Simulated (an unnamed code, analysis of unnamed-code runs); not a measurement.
## V_F (F centre) (+1) in a 64-atom cell of LiF (Fm-3m)

One charge state (+1) of a vacancy in LiF (Fm-3m), run in a cell of 64 host atoms with 1 F taken out.

Program: the unnamed code. Level of theory: plane-wave PAW DFT, r2SCAN; relaxation and single points of a defect supercell at fixed charge in a uniform background. Results are calculated unless marked as measured.

**1. The structure**

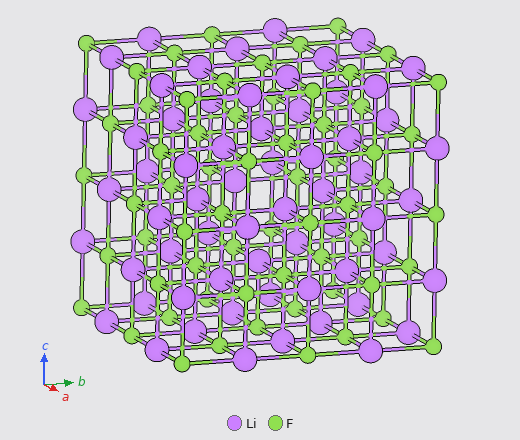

Start, viewed slightly off an axis; lithium purple, fluorine green. Some periodic images of atoms are drawn too.

The cell holds 63 atoms: 32 Li and 31 F. Cell: a = 7.979 Å, b = 7.979 Å, c = 7.979 Å, α = 90.0°, β = 90.0°, γ = 90.0°. It derives from LiF (space group Fm-3m). Nearest the centre at fractional (0.250, 0.500, 0.500): Li28 at 1.99 Å, Li27 at 1.99 Å, Li25 at 1.99 Å, Li19 at 1.99 Å, Li12 at 1.99 Å, Li56 at 1.99 Å, F31 at 2.82 Å, F29 at 2.82 Å. The cell carries charge +1.

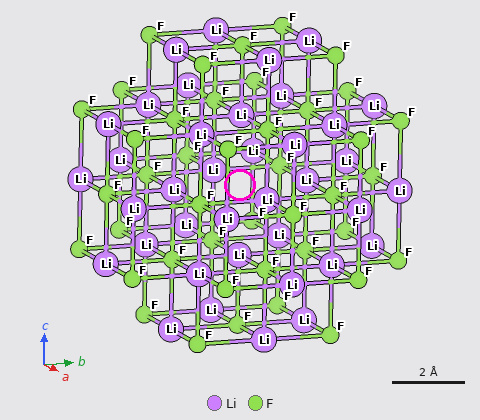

The atoms within 5 Å of the centre. A ring marks the centre wherever it is empty.

The host's dielectric constants go in as inputs: 2.09 for the electrons alone, 9.00 with the ions, computed on the host (DFPT, PBEsol, on the r2SCAN cell), and a cell off the functional's own equilibrium shifts the ionic part.

The cell's shortest repeat is 8.0 Å.

**2. Relaxation, r2SCAN**

Each atom starts 0.05 Å or so off its site in a random direction: a symmetric start keeps its symmetry, and would miss off-centre moves and Jahn–Teller distortions. Forces are taken at the zone centre alone. The cell holds 1 electron fewer than the neutral one, with a uniform background that keeps it neutral on the whole.

The input, qp1.relax_smeared/input.yaml:

```yaml
crystal:
  lattice:
    - [7.97926893, 0.0, 0.0]
    - [0.0, 7.97926893, 0.0]
    - [0.0, 0.0, 7.97926893]
  atoms:
    - { symbol: Li, position: [0.0, 0.0, 0.0] }
    - { symbol: Li, position: [0.0, 0.25, 0.25] }
    - { symbol: Li, position: [0.25, 0.0, 0.25] }
    - { symbol: Li, position: [0.25, 0.25, 0.0] }
    - { symbol: F, position: [0.0, 0.0, 0.25] }
    - { symbol: F, position: [0.0, 0.25, 0.0] }
    - { symbol: F, position: [0.25, 0.0, 0.0] }
    - { symbol: F, position: [0.25, 0.25, 0.25] }
    - { symbol: Li, position: [0.0, 0.0, 0.5] }
    - { symbol: Li, position: [0.0, 0.25, 0.75] }
    - { symbol: Li, position: [0.25, 0.0, 0.75] }
    - { symbol: Li, position: [0.25, 0.25, 0.5] }
    - { symbol: F, position: [0.0, 0.0, 0.75] }
    - { symbol: F, position: [0.0, 0.25, 0.5] }
    - { symbol: F, position: [0.25, 0.0, 0.5] }
    - { symbol: F, position: [0.25, 0.25, 0.75] }
    - { symbol: Li, position: [0.0, 0.5, 0.0] }
    - { symbol: Li, position: [0.0, 0.75, 0.25] }
    - { symbol: Li, position: [0.25, 0.5, 0.25] }
    - { symbol: Li, position: [0.25, 0.75, 0.0] }
    - { symbol: F, position: [0.0, 0.5, 0.25] }
    - { symbol: F, position: [0.0, 0.75, 0.0] }
    - { symbol: F, position: [0.25, 0.5, 0.0] }
    - { symbol: F, position: [0.25, 0.75, 0.25] }
    - { symbol: Li, position: [0.0, 0.5, 0.5] }
    - { symbol: Li, position: [0.0, 0.75, 0.75] }
    - { symbol: Li, position: [0.25, 0.5, 0.75] }
    - { symbol: Li, position: [0.25, 0.75, 0.5] }
    - { symbol: F, position: [0.0, 0.5, 0.75] }
    - { symbol: F, position: [0.0, 0.75, 0.5] }
    - { symbol: F, position: [0.25, 0.75, 0.75] }
    - { symbol: Li, position: [0.5, 0.0, 0.0] }
    - { symbol: Li, position: [0.5, 0.25, 0.25] }
    - { symbol: Li, position: [0.75, 0.0, 0.25] }
    - { symbol: Li, position: [0.75, 0.25, 0.0] }
    - { symbol: F, position: [0.5, 0.0, 0.25] }
    - { symbol: F, position: [0.5, 0.25, 0.0] }
    - { symbol: F, position: [0.75, 0.0, 0.0] }
    - { symbol: F, position: [0.75, 0.25, 0.25] }
    - { symbol: Li, position: [0.5, 0.0, 0.5] }
    - { symbol: Li, position: [0.5, 0.25, 0.75] }
    - { symbol: Li, position: [0.75, 0.0, 0.75] }
    - { symbol: Li, position: [0.75, 0.25, 0.5] }
    - { symbol: F, position: [0.5, 0.0, 0.75] }
    - { symbol: F, position: [0.5, 0.25, 0.5] }
    - { symbol: F, position: [0.75, 0.0, 0.5] }
    - { symbol: F, position: [0.75, 0.25, 0.75] }
    - { symbol: Li, position: [0.5, 0.5, 0.0] }
    - { symbol: Li, position: [0.5, 0.75, 0.25] }
    - { symbol: Li, position: [0.75, 0.5, 0.25] }
    - { symbol: Li, position: [0.75, 0.75, 0.0] }
    - { symbol: F, position: [0.5, 0.5, 0.25] }
    - { symbol: F, position: [0.5, 0.75, 0.0] }
    - { symbol: F, position: [0.75, 0.5, 0.0] }
    - { symbol: F, position: [0.75, 0.75, 0.25] }
    - { symbol: Li, position: [0.5, 0.5, 0.5] }
    - { symbol: Li, position: [0.5, 0.75, 0.75] }
    - { symbol: Li, position: [0.75, 0.5, 0.75] }
    - { symbol: Li, position: [0.75, 0.75, 0.5] }
    - { symbol: F, position: [0.5, 0.5, 0.75] }
    - { symbol: F, position: [0.5, 0.75, 0.5] }
    - { symbol: F, position: [0.75, 0.5, 0.5] }
    - { symbol: F, position: [0.75, 0.75, 0.75] }
  host:
    repeats: [2, 2, 2]
    atoms:
      - { symbol: Li, position: [0.0, 0.0, 0.0] }
      - { symbol: Li, position: [0.0, 0.5, 0.5] }
      # ... 6 more atoms of the perfect host
total_charge: 1
basis:
  ecutwfc: 500
  xc_grid: 2
hamiltonian:
  xc: r2scan
kpoints:
  mp_grid: { grid: [1, 1, 1] }
scf:
  occupations: { method: fermi_dirac, width: 0.01 }
  max_iter: 60
output:
  forces: true
  charged_corrections:
    epsilon: 2.09
    static_epsilon: 9.0
    defect_position: [0.25, 0.5, 0.5]
relax:
  f_tol: 0.01
  max_steps: 80
  random_displacement: { amplitude: 0.05, seed: 202 }
checkpoint:
  write: "../qp1.relax_smeared.run"
  compress: false
  write_wavefunctions: true
  write_every: 100000
```

On the command line:

```bash
$ dft run input.yaml --threads 4 --pin off --max-ram 14131MiB --backend cpu --events-out ev --progress --plain --runs-dir out
```

Numbers of over 12 decimals in the logs are rounded to 6 here.

Log:

```text
[... repeated set-up lines and file paths are left out, and long positions are rounded to six places ...]
Engine: dft, aarch64-unknown-linux-gnu
Pseudopotentials: kind: paw
Pseudopotential: Li, paw, valence charge 3, recommended cutoff 500 eV (meta_gga), Li.paw
Pseudopotential: F, paw, valence charge 7, recommended cutoff 500 eV (meta_gga), F.paw
Functional definition: r2SCAN
  parameter k0 = 0.174
  parameter k1 = 0.065
  parameter a1 = 4.9479
  exchange = r2scan_x(k0 = k0, k1 = k1, a1 = a1)
  correlation = r2scan_c
Crystal: 63 atoms, lattice volume = 508.030 Å³
Basis set: ecut = 500 eV, 12965 PW (Γ), exchange–correlation on 120×120×120 points (8 copies of the dense FFT grid, shifted against one another)
Bands: 219, of which v1, the nominal top of the filled ones, is band 156 counted from 1 (155 counted from 0)
Symmetry: 1 space group operations
k-points: 1
Non-local potential: Li, projectors of the file, l = 0: 3, l = 1: 2, l = 2: 1
Non-local potential: F, projectors of the file, l = 0: 2, l = 1: 2, l = 2: 1
PAW form: soft (Blöchl's): semilocal exchange-correlation on the pseudo side does not see the compensation charge
PAW frozen core: F, regenerated for the run's functional (the file was generated under x = pbe(κ = 0.804, μ = 0.219515), c = pbe(β = 0.066725))
PAW one-centre angular grid: Li, 302 points (default); XC on 327 of its mesh's 2665 points in the sphere
PAW one-centre angular grid: F, 302 points (default); XC on 160 Gauss nodes
Initial density: superposition of atomic densities (neutral atoms scaled as one to the charged cell's electrons: chi_scale 0, normalization atom), corrected by the library's trained network
Initial wavefunctions: pseudopotential atomic-orbital guess
Functional: x = r2scan, c = r2scan; τ floored in thin density (d = 2e-4 eV/Å³)
SCF iter   1: F=—  HF=-31777.039341 eV  |F-HF|=—  |Δ(HF+E_count)|=         —  Δρ=1.86e-2  dr2=2.67e0  dr2_τ=1.23e0  ethr=1.77e-3  ⟨swp⟩=5.0  Hψ=858  notcnv=0  defer=38
preconditioner: auto → Resta (q_TF=auto, 2.515 Å⁻¹)  ε∞=2.4  [insulator: Δε(μ)=6.754 eV  Ē_g=21.934 eV  σ=0.010 eV  W_gap=1.00  n_scr=146 (ndim 8)  ℏωp=25.9 eV  f_vac=0.000  D(μ)=0.00/eV (n_scr^D=0)  ε∞_Penn≈2.4]
SCF iter   2: F=—  HF=-31777.594723 eV  |F-HF|=—  |Δ(HF+E_count)|=   5.55e-1  Δρ=6.83e-3  dr2=5.75e-1  dr2_τ=2.48e-2  ethr=8.56e-4  ⟨swp⟩=2.0  Hψ=301  notcnv=0  defer=58
SCF iter   3: F=—  HF=-31777.529600 eV  |F-HF|=—  |Δ(HF+E_count)|=   6.51e-2  Δρ=2.90e-3  dr2=1.21e-1  dr2_τ=3.19e-3  ethr=1.84e-4  ⟨swp⟩=3.0  Hψ=257  notcnv=0  defer=58
SCF iter   4: F=—  HF=-31777.542480 eV  |F-HF|=—  |Δ(HF+E_count)|=   1.29e-2  Δρ=8.37e-4  dr2=3.65e-3  dr2_τ=2.93e-4  ethr=3.89e-5  ⟨swp⟩=4.0  Hψ=328  notcnv=0  defer=58
SCF iter   5: F=—  HF=-31777.543297 eV  |F-HF|=—  |Δ(HF+E_count)|=   8.17e-4  Δρ=3.73e-4  dr2=3.91e-4  dr2_τ=4.15e-5  ethr=1.17e-6  ⟨swp⟩=2.0  Hψ=350  notcnv=0  defer=58
SCF iter   6: F=—  HF=-31777.543104 eV  |F-HF|=—  |Δ(HF+E_count)|=   1.92e-4  Δρ=1.03e-4  dr2=3.48e-5  dr2_τ=4.17e-6  ethr=1.25e-7  ⟨swp⟩=2.0  Hψ=290  notcnv=0  defer=58
SCF iter   7: F=-31777.543106 eV  HF=-31777.543106 eV  |F-HF|=2.95e-7  |Δ(HF+E_count)|=   1.45e-6  Δρ=1.94e-5  dr2=1.79e-6  dr2_τ=1.37e-7  ethr=8.01e-10  ⟨swp⟩=2.0  Hψ=665  notcnv=0
SCF 1 converged in 7 iterations: F = -31777.543106 eV  dr2 = 1.79e-6
  greatest PAW one-centre occupation: 0.999 electrons in one spin orbital (limit 2), on the Li atom at site 9 (counted from 0), in its partial waves of l = 0
relax step   1: F+E_penalty+E_count = -31777.54310605 eV  Δ(F+E_penalty+E_count) = +0.000e0 eV  max|allowed force component| = 1.748e0 eV/Å  Δτ_max = 0.0000 Å  (7 SCF iters, dr2 threshold 2.50e-6 eV, accepted)
[... the SCF cycles and remarks between the steps are left out from here to the last step ...]
relax step   2: F+E_penalty+E_count = -31778.94783821 eV  Δ(F+E_penalty+E_count) = -1.405e0 eV  max|allowed force component| = 6.686e-1 eV/Å  Δτ_max = 0.1510 Å  (6 SCF iters, dr2 threshold 1.00e-4 eV, accepted)
relax step   3: F+E_penalty+E_count = -31779.35268352 eV  Δ(F+E_penalty+E_count) = -4.048e-1 eV  max|allowed force component| = 7.613e-2 eV/Å  Δτ_max = 0.1062 Å  (6 SCF iters, dr2 threshold 2.79e-5 eV, accepted)
relax step   4: F+E_penalty+E_count = -31779.36001981 eV  Δ(F+E_penalty+E_count) = -7.336e-3 eV  max|allowed force component| = 2.497e-3 eV/Å  Δτ_max = 0.0170 Å  (6 SCF iters, dr2 threshold 3.62e-7 eV, accepted)
relax step   5: F+E_penalty+E_count = -31779.36001986 eV  Δ(F+E_penalty+E_count) = -5.035e-8 eV  max|allowed force component| = 2.480e-3 eV/Å  Δτ_max = 0.0000 Å  (2 SCF iters, accepted)
relax step   6: F+E_penalty+E_count = -31779.35844561 eV  Δ(F+E_penalty+E_count) = +1.574e-3 eV  max|allowed force component| = 2.042e-2 eV/Å  Δτ_max = 0.0104 Å  (6 SCF iters, rejected (line search))
Initial density: read from a saved state, or passed on in memory by an earlier SCF of this step, an earlier step, the calling program or the single point that the run made first
iter 1 solved again at ethr=7.52e-10 eV; its pass at ethr=3.10e-3 eV (dr2=2.35e-6 eV) is discarded
SCF iter   1: F=—  HF=-31779.360027 eV  |F-HF|=—  |Δ(HF+E_count)|=         —  Δρ=3.54e-6  dr2=2.69e-8  dr2_τ=5.27e-9  ethr=7.52e-10  ⟨swp⟩=16.0  Hψ=2328  notcnv=0
SCF iter   2: F=-31779.360020 eV  HF=-31779.360020 eV  |F-HF|=5.84e-9  |Δ(HF+E_count)|=   7.35e-6  Δρ=1.89e-6  dr2=8.52e-9  dr2_τ=1.34e-9  ethr=8.61e-12  ⟨swp⟩=3.0  Hψ=383  notcnv=0
SCF 7 converged in 2 iterations: F = -31779.360020 eV  dr2 = 8.52e-9
relax step   7: F+E_penalty+E_count = -31779.36001987 eV  Δ(F+E_penalty+E_count) = -3.158e-9 eV  max|allowed force component| = 2.480e-3 eV/Å  Δτ_max = 0.0000 Å  (2 SCF iters, accepted)
NSCF: frozen V_eff on 1 k-points
the band table was solved once a step of the walk had ended and its energy, with any forces and stress, was formed, with the checks that follow a solve (759 applications of the Hamiltonian). They found nothing against the state; [...]
iter 1 solved again at ethr=2.73e-12 eV; its pass at ethr=3.10e-3 eV (dr2=8.51e-9 eV) is discarded
SCF iter   1: F=—  HF=-31779.360020 eV  |F-HF|=—  |Δ(HF+E_count)|=         —  Δρ=1.89e-6  dr2=8.50e-9  dr2_τ=1.34e-9  ethr=2.73e-12  ⟨swp⟩=2.0  Hψ=749  notcnv=0
SCF iter   2: F=-31779.360020 eV  HF=-31779.360020 eV  |F-HF|=2.38e-9  |Δ(HF+E_count)|=   4.27e-9  Δρ=1.06e-6  dr2=2.99e-9  dr2_τ=4.52e-10  ethr=2.72e-12  ⟨swp⟩=2.0  Hψ=379  notcnv=0
SCF 8 converged in 2 iterations: F = -31779.360020 eV  dr2 = 2.99e-9
NSCF: frozen V_eff on 1 k-points
the band table was solved once a step of the walk had ended and its energy, with any forces and stress, was formed, with the checks that follow a solve (751 applications of the Hamiltonian). They found nothing against the state; [...]
SCF converged after 2 iterations
Free energy (F): -31779.360020 eV
Harris-Foulkes:  -31779.360020 eV  (|F-HF|=2.38e-9)
Internal energy: -31779.360020 eV  (E = F + TS)
E sigma→0 (E₀):  -31779.360020 eV
Fermi energy:    4.426279 eV
--- Per-component energies (eV) ---
  E_band       = -4028.495127
  E_kinetic    = 7223.015314
  E_local      = -20382.765241  (includes V_loc(G=0)·N_el)
  E_nonlocal   = 1195.857057
  E_hartree    = 7222.255357
  E_xc         = -2829.527287
  E_vxc        = -4139.338702  (∫ρ·V_xc dr)
  E_paw        = -6999.051179  (= ΣΔE_a)
  E_vpaw       = -2670.279420  (= ΣTr[D̂ρ^β])
  E_aug_tail   = 0.033635  (compensation charges beyond the density's cutoff)
  E_vtau       = 300.471778  (kinetic-family band-sum trace: ∫τ·v_τ [+ j·A + Jᵃ·Aᵃ] dr)
  E_ewald      = -17208.204539
  E_core_change = -0.973137  (= ΣΔE_core)
  E_smearing   = -0.000000  (= −TS)
  E_closure    = -0.000000  (closes the sum)
  E_deformation_potential = 15.836119  (in the stress; not in F)
  Σ components = -31779.360020   (vs F -31779.360020, Δ=0.00e0)
--- Forces (eV/Å), atoms counted from 1 ---
  atom   1  Li     0.00055008    -0.00047491     0.00027717
  atom   2  Li     0.00048328     0.00028823    -0.00060696
  [... 9 atoms left out ...]
  atom  12  Li    -0.00069818     0.00142380    -0.00034679
  [... 6 atoms left out ...]
  atom  19  Li    -0.00064682     0.00057779     0.00013391
  [... 4 atoms left out ...]
  atom  24  F      0.00067024    -0.00159621     0.00234107
  atom  25  Li     0.00088207    -0.00001980     0.00028587
  [... 1 atom left out ...]
  atom  27  Li    -0.00015367     0.00118426    -0.00141725
  atom  28  Li    -0.00029769    -0.00051261     0.00049253
  atom  29  F      0.00176655    -0.00023975    -0.00060003
  [... 1 atom left out ...]
  atom  31  F      0.00062798    -0.00132232    -0.00109353
  [... 24 atoms left out ...]
  atom  56  Li    -0.00096222     0.00146763    -0.00134046
  [... 4 atoms left out ...]
  atom  61  F     -0.00200030    -0.00120403     0.00008466
  [... 2 atoms left out ...]
  max |Σ_I F_I| component: 6.17e-3 eV/Å
--- Charged-cell corrections in eV (Makov–Payne, q = +1.000 e, ε = 9.000) ---
  F (periodic)     = -31779.360020  (uncorrected; the corrections below are reported, never added to it)
  E_corr1          = +0.284460  (monopole, q²α_M/2εL)
  F Makov-Payne    = -31779.075560  (F + E_corr1; no measured alignment; for a localised charge, not one spread in a band: unchecked)
  no potential alignment in this run, which stands beside a crystal: run the host's input off dft write-host-input, and read the two finished runs by dft place-levels (neither reads a slab, a wire or a sheet, whose cell leaves a vacuum)
--- Band table (eV) ---
  k-point 0: bands = ["-41.4471", "-41.4321", "-41.4317", "-41.4306", [... 211 left out ...] "19.0903", "19.5605", "19.5607", "19.5607"]
--- Relaxed structure (7 steps of the walk, 6 accepted, 0 SCFs on fresh bases) ---
  F+E_penalty+E_count = -31779.36001987 eV   max|allowed force component| = 2.480e-3 eV/Å
  atoms:
    - { symbol: Li, position: [-0.001015, -0.000302, -0.000878] }
    - { symbol: Li, position: [0.000463, 0.249657, 0.249150] }
    [... 9 atoms left out ...]
    - { symbol: Li, position: [0.250505, 0.226644, 0.499224] }
    [... 6 atoms left out ...]
    - { symbol: Li, position: [0.250540, 0.499665, 0.226185] }
    [... 4 atoms left out ...]
    - { symbol: F, position: [0.250498, 0.743852, 0.255046] }
    - { symbol: Li, position: [-0.022583, 0.499734, 0.499149] }
    [... 1 atom left out ...]
    - { symbol: Li, position: [0.250468, 0.499647, 0.772320] }
    - { symbol: Li, position: [0.250501, 0.772766, 0.499177] }
    - { symbol: F, position: [0.006362, 0.499707, 0.743288] }
    [... 1 atom left out ...]
    - { symbol: F, position: [0.250492, 0.743817, 0.743313] }
    [... 24 atoms left out ...]
    - { symbol: Li, position: [0.523548, 0.499644, 0.499277] }
    [... 4 atoms left out ...]
    - { symbol: F, position: [0.494621, 0.743827, 0.499171] }
    [... 2 atoms left out ...]
```

Elapsed: 33 s, on 4 threads of Arm Neoverse V2, shared host; peak memory 0.84 GiB.

The steps of the relaxation:

```csv
step,energy less that of the first step (eV),largest force component (eV/Å)
1,0.0000,1.7477
2,-1.4047,0.6686
3,-1.8096,0.0761
4,-1.8169,0.0025
5,-1.8169,0.0025
6,-1.8153,0.0204
7,-1.8169,0.0025
```

Relaxation step 6 was tried and not accepted.

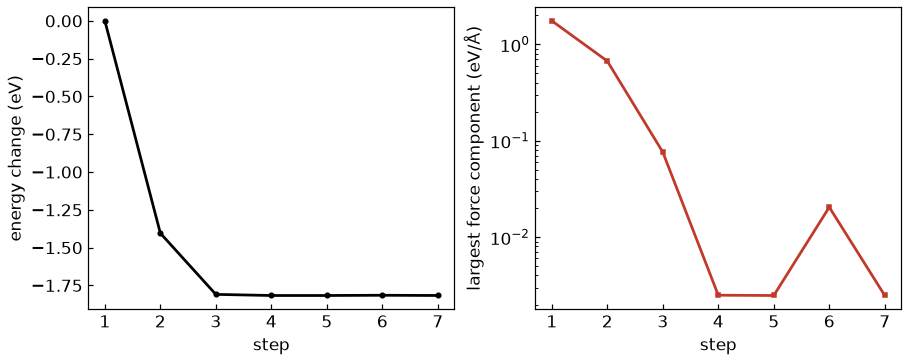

Energy and largest force along the relaxation.

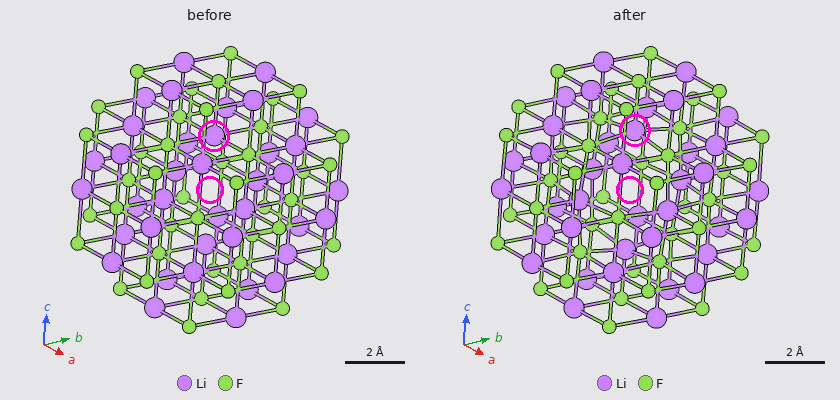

Before and after: the atoms that start within 5 Å of the centre. Li27, which moves most, is ringed if it is among them. A ring with no atom in it marks the empty centre.

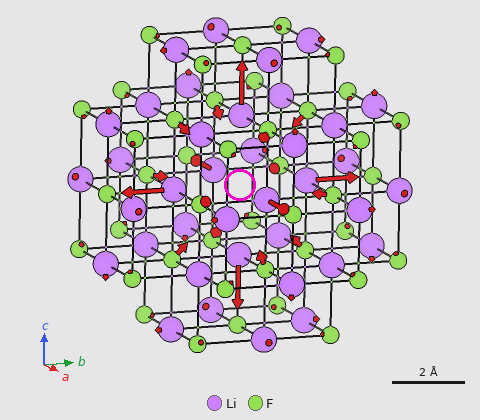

Displacements in the relaxation from the typed sites near the centre, exaggerated, the mean shift taken out; the longest in the cell stands for 0.18 Å. A ring marks the centre wherever it is empty.

The atoms that moved most (Å, from the sites as typed, ahead of the random displacement, the mean shift of all atoms taken out):

```csv
atom,dx,dy,dz,length
Li27,0.000,0.000,0.185,0.185
Li25,-0.184,0.000,0.000,0.184
Li28,0.000,0.184,0.000,0.184
Li12,0.000,-0.184,0.000,0.184
Li56,0.184,0.000,0.001,0.184
Li19,0.000,0.000,-0.183,0.183
F45,-0.047,0.047,0.000,0.067
F52,-0.047,0.000,0.047,0.066
```

The largest force component ends at 0.0025 eV/Å, within the tolerance of 0.01 eV/Å. The energy fell by 1.82 eV, counted from the randomly displaced start.

Neighbours of the ideal centre at the end:

```csv
atom,distance (Å)
Li27,2.173
Li25,2.175
Li28,2.176
Li12,2.181
Li56,2.183
Li19,2.185
F29,2.747
F31,2.748
F30,2.751
F16,2.752
F60,2.753
F14,2.754
F61,2.756
F21,2.757
F24,2.758
F45,2.759
```

[end of part 1 of 2]

[Logs are printed without paths, hosts, clocks, repeated set-up lines and the standing remarks that a program may print on its own settings, such as how far it seeks lower states.]

[Hosts, paths, dates, database ids (printed as entryN), source tags and the programs' standing remarks are cut or masked in the printed files.]

[A defect's name tells the site on which it was built; relaxed atoms can leave that site.]

[For some hosts the program warned that the k-mesh of the response run may be too coarse for force constants and the static dielectric constant; such warnings are not shown here.]
